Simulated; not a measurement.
**C₂H₆OSi: a spread of methods and bases**

Aim: run C₂H₆OSi under a spread of inputs, and see what each costs and gives.

Computed with an electronic-structure code, Gaussian basis. Level: the settings change from run to run.

## 1. The molecule

An earlier PBE0-D4 in a triple-zeta def2 set relaxation fixed the geometry.

10 atoms, charge 0, spin multiplicity 1.

Atoms are counted from 1 here; the program's logs count them from 0.

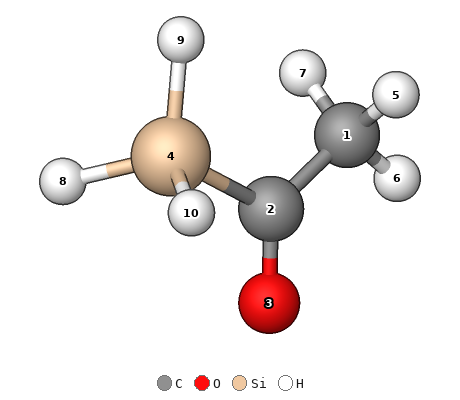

The geometry (carbon grey, oxygen red, silicon light orange, hydrogen white); atoms are numbered from 1 in the order of the file.

## 2. wB97X-V/cc-pVTZ-DK

in.yaml reads:

```yaml
crystal:
  periodic: [false, false, false]
  atoms:
    - {symbol: C, position_ang: [-0.764397, 1.059401, -0.719975]}
    - {symbol: C, position_ang: [-0.100941, -0.284812, -0.645741]}
    - {symbol: O, position_ang: [-0.088999, -1.051417, -1.580226]}
    - {symbol: Si, position_ang: [0.782304, -0.867825, 0.977639]}
    - {symbol: H, position_ang: [-0.031055, 1.843935, -0.506591]}
    - {symbol: H, position_ang: [-1.208541, 1.216343, -1.703486]}
    - {symbol: H, position_ang: [-1.531398, 1.134675, 0.057760]}
    - {symbol: H, position_ang: [0.111501, -2.112088, 1.428492]}
    - {symbol: H, position_ang: [0.714632, 0.156273, 2.055321]}
    - {symbol: H, position_ang: [2.199993, -1.145684, 0.639907]}
basis:
  gaussian: {orbitals: cc-pVTZ-DK}
hamiltonian: {xc: {name: wB97X-V}}
output: {forces: true}
```

Run with:

```bash
dft run in.yaml --threads 2 --pin off --events-out ev --progress --plain --max-ram 4352MiB
```

Log, shortened:

```text
Functional definition: wB97X-V
  name "wB97X-V"
  cite "Mardirossian & Head-Gordon, Phys. Chem. Chem. Phys. 16, 9904 (2014) doi:10.1039/C3CP54374A"
  cite "Becke, J. Chem. Phys. 107, 8554 (1997) doi:10.1063/1.475007"
  cite "Vydrov & Van Voorhis, J. Chem. Phys. 133, 244103 (2010) doi:10.1063/1.3521275"
[...]
      + integral(e_c_pw_opposite_spin*poly(b97_u_opposite, cos0, cos1)) + vv10(b, c)
1142 factors; their error is unknown
283 factors; integrals over basis functions are off by at most 1.2e-5 eV
[...]
mean field -12113.93324355 eV, -445.1788355815 hartree, gradient 4.2e-5 eV, S^2 0.000000; 0 other end points of the search recorded, 0 dependent functions left out
[...]
reference -12113.93324156 eV, -445.1788355084 hartree; 20, 20 occupied and 188, 188 virtual orbitals, 1142 factors
Total energy: -12113.93324156 eV, -445.1788355084 hartree
Relativity: scalar
Atom 0 at    -0.764397     1.059401    -0.719975 Å, force    -0.108515     0.217998    -0.014442 eV/Å
Atom 1 at    -0.100941    -0.284812    -0.645741 Å, force     0.086371     0.067034     0.313357 eV/Å
Atom 2 at    -0.088999    -1.051417    -1.580226 Å, force     0.001003    -0.228446    -0.285015 eV/Å
Atom 3 at     0.782304    -0.867825     0.977639 Å, force     0.041713    -0.075835     0.017700 eV/Å
Atom 4 at    -0.031055     1.843935    -0.506591 Å, force     0.012348     0.008131    -0.012314 eV/Å
Atom 5 at    -1.208541     1.216343    -1.703486 Å, force    -0.002903    -0.004307    -0.013274 eV/Å
Atom 6 at    -1.531398     1.134675     0.057760 Å, force    -0.018272    -0.006162    -0.000713 eV/Å
Atom 7 at     0.111501    -2.112088     1.428492 Å, force     0.002714     0.006048     0.002960 eV/Å
Atom 8 at     0.714632     0.156273     2.055321 Å, force    -0.010727     0.012314    -0.013682 eV/Å
Atom 9 at     2.199993    -1.145684     0.639907 Å, force    -0.003732     0.003226     0.005422 eV/Å
Dipole moment:    -0.057605     0.389687     0.336905 e Å
```

Wall time 6 s (2 threads of Intel Xeon 6975P-C, shared host); peak memory 0.6 GiB.

Largest force 0.365 eV/Å, dipole 2.49 D.

## 3. HSE06/6-31G

This run has charge -1, multiplicity 2, atoms shaken by 0.03 Å.

in.yaml reads:

```yaml
crystal:
  periodic: [false, false, false]
  atoms:
    - {symbol: C, position_ang: [-0.768804, 1.108672, -0.676824]}
    - {symbol: C, position_ang: [-0.169307, -0.285944, -0.649382]}
    - {symbol: O, position_ang: [-0.055957, -1.080663, -1.599279]}
    - {symbol: Si, position_ang: [0.774620, -0.905356, 0.944818]}
    - {symbol: H, position_ang: [-0.021965, 1.832480, -0.467604]}
    - {symbol: H, position_ang: [-1.243052, 1.215606, -1.700039]}
    - {symbol: H, position_ang: [-1.547764, 1.098170, 0.138825]}
    - {symbol: H, position_ang: [0.099826, -2.091062, 1.433738]}
    - {symbol: H, position_ang: [0.731806, 0.147603, 2.075948]}
    - {symbol: H, position_ang: [2.230728, -1.146388, 0.644064]}
basis:
  gaussian: {orbitals: 6-31G}
total_charge: -1
magnetization: {spin_polarized: true, initial_magnetization: 1}
hamiltonian: {xc: {name: HSE06}}
output: {forces: true}
```

Same command.

Log:

```text
Functional definition: HSE06
  name "HSE06"
  cite "Heyd, Scuseria & Ernzerhof, J. Chem. Phys. 118, 8207 (2003) doi:10.1063/1.1564060"
  cite "Krukau, Vydrov, Izmaylov & Scuseria, J. Chem. Phys. 125, 224106 (2006) doi:10.1063/1.2404663"
  cite "Heyd & Scuseria, J. Chem. Phys. 120, 7274 (2004) doi:10.1063/1.1668634"
  cite "Ernzerhof & Perdew, J. Chem. Phys. 109, 3313 (1998) doi:10.1063/1.476928"
  cite "Perdew, Burke & Ernzerhof, Phys. Rev. Lett. 77, 3865 (1996) doi:10.1103/PhysRevLett.77.3865"
  parent pbe
  parameter a = 0.25
  parameter omega = 0.11/bohr
  # The whole range is PBE's own exchange, as in plane waves. The composition of these papers is wPBEh.
  exchange = pbe_x - a*pbe_x_sr(omega) + a*exact_x_sr(omega)
  correlation = pbe_c
662 factors; integrals over basis functions are off by at most 1.8e-4 eV
113 factors; integrals over basis functions are off by at most 3.9e-7 eV
mean field evaluation 1: about -12081.5160 eV, gradient 1.8e1 eV
mean field evaluation 2: about -12078.4294 eV, gradient 3.3e1 eV
mean field evaluation 4: about -12083.0331 eV, gradient 1.4e0 eV
mean field evaluation 8: about -12083.2361 eV, gradient 1.5e-1 eV
mean field evaluation 16: about -12083.2363 eV, gradient 1.7e-4 eV
mean field -12083.23626550 eV, -444.0507424453 hartree, gradient 5.9e-5 eV, S^2 0.753043; 0 other end points of the search recorded, 0 dependent functions left out
the calculation of the forces begins
reference -12083.23630065 eV, -444.0507437370 hartree; 21, 20 occupied and 31, 32 virtual orbitals, 662 factors
Total energy: -12083.23630065 eV, -444.0507437370 hartree
Atom 0 at    -0.768804     1.108672    -0.676824 Å, force    -1.651957    -1.934383    -0.356384 eV/Å
Atom 1 at    -0.169307    -0.285944    -0.649382 Å, force     0.641672     1.799878     4.572652 eV/Å
Atom 2 at    -0.055957    -1.080663    -1.599279 Å, force     0.081797    -2.753773    -4.252353 eV/Å
Atom 3 at     0.774620    -0.905356     0.944818 Å, force    -0.870009     2.645440    -1.441434 eV/Å
Atom 4 at    -0.021965     1.832480    -0.467604 Å, force     0.597614     1.428782     0.046726 eV/Å
Atom 5 at    -1.243052     1.215606    -1.700039 Å, force     0.358894     0.312644     1.006619 eV/Å
Atom 6 at    -1.547764     1.098170     0.138825 Å, force     0.300679     0.764285    -0.763589 eV/Å
Atom 7 at     0.099826    -2.091062     1.433738 Å, force    -0.101082    -1.422538     0.694458 eV/Å
Atom 8 at     0.731806     0.147603     2.075948 Å, force     0.166347    -0.313474     0.208654 eV/Å
Atom 9 at     2.230728    -1.146388     0.644064 Å, force     0.476046    -0.526861     0.284652 eV/Å
Dipole moment:    -0.076381     0.413777     0.356873 e Å
```

It took 1.4 s on 2 threads of Intel Xeon 6975P-C, shared host.

Largest force 5.067 eV/Å, ⟨S²⟩ 0.753.

## 4. wB97X-V/aug-cc-pVDZ

Options: relativity set to scalar.

in.yaml reads:

```yaml
crystal:
  periodic: [false, false, false]
  atoms:
    - {symbol: C, position_ang: [-0.764397, 1.059401, -0.719975]}
    - {symbol: C, position_ang: [-0.100941, -0.284812, -0.645741]}
    - {symbol: O, position_ang: [-0.088999, -1.051417, -1.580226]}
    - {symbol: Si, position_ang: [0.782304, -0.867825, 0.977639]}
    - {symbol: H, position_ang: [-0.031055, 1.843935, -0.506591]}
    - {symbol: H, position_ang: [-1.208541, 1.216343, -1.703486]}
    - {symbol: H, position_ang: [-1.531398, 1.134675, 0.057760]}
    - {symbol: H, position_ang: [0.111501, -2.112088, 1.428492]}
    - {symbol: H, position_ang: [0.714632, 0.156273, 2.055321]}
    - {symbol: H, position_ang: [2.199993, -1.145684, 0.639907]}
basis:
  gaussian: {orbitals: aug-cc-pVDZ}
hamiltonian: {xc: {name: wB97X-V}, pseudopotentials: {relativity: scalar}}
output: {forces: true}
```

Launched as before.

Log, shortened:

```text
Functional definition: wB97X-V
  name "wB97X-V"
  cite "Mardirossian & Head-Gordon, Phys. Chem. Chem. Phys. 16, 9904 (2014) doi:10.1039/C3CP54374A"
  cite "Becke, J. Chem. Phys. 107, 8554 (1997) doi:10.1063/1.475007"
  cite "Vydrov & Van Voorhis, J. Chem. Phys. 133, 244103 (2010) doi:10.1063/1.3521275"
[...]
      + integral(e_c_pw_opposite_spin*poly(b97_u_opposite, cos0, cos1)) + vv10(b, c)
1477 factors; integrals over basis functions are off by at most 7.2e-4 eV
635 factors; integrals over basis functions are off by at most 4.6e-6 eV
[...]
mean field -12110.61944004 eV, -445.0570555489 hartree, gradient 2.2e-5 eV, S^2 0.000000; 0 other end points of the search recorded, 0 dependent functions left out
[...]
reference -12110.61943627 eV, -445.0570554102 hartree; 20, 20 occupied and 130, 130 virtual orbitals, 1477 factors
Total energy: -12110.61943627 eV, -445.0570554102 hartree
Relativity: scalar
Atom 0 at    -0.764397     1.059401    -0.719975 Å, force    -0.067576     0.122499    -0.025668 eV/Å
Atom 1 at    -0.100941    -0.284812    -0.645741 Å, force     0.066706     0.367736     0.639971 eV/Å
Atom 2 at    -0.088999    -1.051417    -1.580226 Å, force     0.001676    -0.586536    -0.734700 eV/Å
Atom 3 at     0.782304    -0.867825     0.977639 Å, force     0.050362    -0.068228     0.049762 eV/Å
Atom 4 at    -0.031055     1.843935    -0.506591 Å, force     0.176349     0.159134     0.038812 eV/Å
Atom 5 at    -1.208541     1.216343    -1.703486 Å, force    -0.101042     0.029311    -0.231936 eV/Å
Atom 6 at    -1.531398     1.134675     0.057760 Å, force    -0.171049    -0.004863     0.169546 eV/Å
Atom 7 at     0.111501    -2.112088     1.428492 Å, force    -0.077677    -0.129183     0.041074 eV/Å
Atom 8 at     0.714632     0.156273     2.055321 Å, force    -0.025686     0.134873     0.097149 eV/Å
Atom 9 at     2.199993    -1.145684     0.639907 Å, force     0.147936    -0.024742    -0.044010 eV/Å
Dipole moment:    -0.056815     0.407635     0.361739 e Å
```

Run time: 6 s. Hardware: 2 threads of Intel Xeon 6975P-C, shared host; peak memory 0.54 GiB.

Largest force 0.940 eV/Å, dipole 2.63 D.

## 5. CAM-B3LYP/aug-cc-pVDZ

Options: atoms shaken by 0.03 Å.

in.yaml reads:

```yaml
crystal:
  periodic: [false, false, false]
  atoms:
    - {symbol: C, position_ang: [-0.766690, 1.032960, -0.728731]}
    - {symbol: C, position_ang: [-0.069557, -0.316803, -0.641006]}
    - {symbol: O, position_ang: [-0.089571, -1.093496, -1.553933]}
    - {symbol: Si, position_ang: [0.766375, -0.845024, 0.964029]}
    - {symbol: H, position_ang: [-0.036959, 1.849007, -0.506260]}
    - {symbol: H, position_ang: [-1.178423, 1.236416, -1.758439]}
    - {symbol: H, position_ang: [-1.563622, 1.132778, 0.059467]}
    - {symbol: H, position_ang: [0.067447, -2.106804, 1.359489]}
    - {symbol: H, position_ang: [0.684851, 0.201198, 2.061443]}
    - {symbol: H, position_ang: [2.210416, -1.165513, 0.605158]}
basis:
  gaussian: {orbitals: aug-cc-pVDZ}
hamiltonian: {xc: {name: CAM-B3LYP}}
output: {forces: true}
```

The command is unchanged.

Log, shortened:

```text
Functional definition: CAM-B3LYP
  name "CAM-B3LYP"
  cite "Yanai, Tew & Handy, Chem. Phys. Lett. 393, 51 (2004) doi:10.1016/j.cplett.2004.06.011"
  cite "Iikura, Tsuneda, Yanai & Hirao, J. Chem. Phys. 115, 3540 (2001) doi:10.1063/1.1383587"
  cite "Becke, Phys. Rev. A 38, 3098 (1988) doi:10.1103/PhysRevA.38.3098"
  cite "Lee, Yang & Parr, Phys. Rev. B 37, 785 (1988) doi:10.1103/PhysRevB.37.785"
  cite "Vosko, Wilk & Nusair, Can. J. Phys. 58, 1200 (1980) doi:10.1139/p80-159"
[...]
  # Exact exchange under (alpha + beta erf(omega r))/r, Becke's under what is left of 1/r.
[...]
1477 factors; integrals over basis functions are off by at most 7.5e-4 eV
698 factors; integrals over basis functions are off by at most 5.6e-6 eV
[...]
mean field -12094.30595984 eV, -444.4575462092 hartree, gradient 1.9e-5 eV, S^2 0.000000; 0 other end points of the search recorded, 0 dependent functions left out
[...]
Atom 0 at    -0.766690     1.032960    -0.728731 Å, force    -0.182252     0.816815    -0.325072 eV/Å
Atom 1 at    -0.069557    -0.316803    -0.641006 Å, force    -0.970184     1.647767     0.341349 eV/Å
Atom 2 at    -0.089571    -1.093496    -1.553933 Å, force     0.130910    -0.954453    -1.100983 eV/Å
Atom 3 at     0.766375    -0.845024     0.964029 Å, force     0.941683    -0.473567     0.790876 eV/Å
Atom 4 at    -0.036959     1.849007    -0.506260 Å, force    -0.244823    -0.426298    -0.010057 eV/Å
Atom 5 at    -1.178423     1.236416    -1.758439 Å, force     0.202621    -0.395575     0.910106 eV/Å
Atom 6 at    -1.563622     1.132778     0.059467 Å, force     0.504347    -0.208836    -0.616103 eV/Å
Atom 7 at     0.067447    -2.106804     1.359489 Å, force     0.080357     0.141073     0.111390 eV/Å
Atom 8 at     0.684851     0.201198     2.061443 Å, force     0.033428    -0.321251    -0.347465 eV/Å
Atom 9 at     2.210416    -1.165513     0.605158 Å, force    -0.496088     0.174326     0.245959 eV/Å
Dipole moment:    -0.045938     0.417051     0.369061 e Å
```

It took 3.5 s on 2 threads of Intel Xeon 6975P-C, shared host; peak memory 0.49 GiB.

Largest force 1.942 eV/Å, dipole 2.68 D.

[end of part 1 of 2]
